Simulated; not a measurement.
System: WCl (sheet), 4 atoms in the cell.

```
W Cl
1.0
     3.64986    0.04312    0.00000
     0.04312    3.64986    0.00000
     0.00000    0.00000   31.68689
W Cl
2 2
Direct
  0.00000 0.00000 0.28403
  0.50000 0.50000 0.28403
  0.75000 0.25000 0.35115
  0.25000 0.75000 0.21691
```

Method: DFT PBE, scalar-relativistic, plane waves, PAW, no spin polarisation, 12×12×1 k mesh, 420 eV cutoff, Gaussian smearing of 0.1 eV.

What will the band structure look like? The path is Γ–Y–C0.

A metal: 2 bands cross the Fermi level along this path. Bands cross the Fermi level on Γ–Y, and not on Y–C0. At Γ the nearest levels lie 1.50 eV below and 2.91 eV above the Fermi level.

The structure is an invented one, so it need not be a known or stable phase. Spin-orbit coupling is left out, which matters for W.

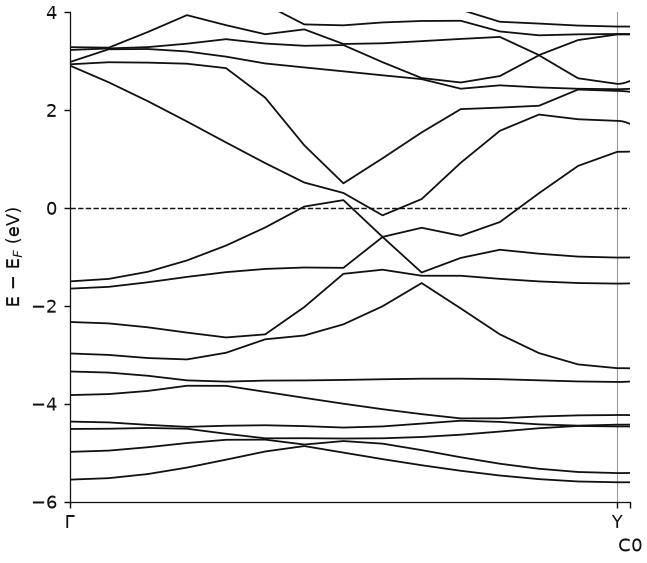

Band structure. Energies are counted from the Fermi level.

Cost: the PBE single point behind this (4 atoms in its input) took 91 s (wall time) on one thread of Intel Xeon 6975P-C (Granite Rapids), with a peak memory of 0.96 GiB. The host was shared with other jobs. The program was a development build.
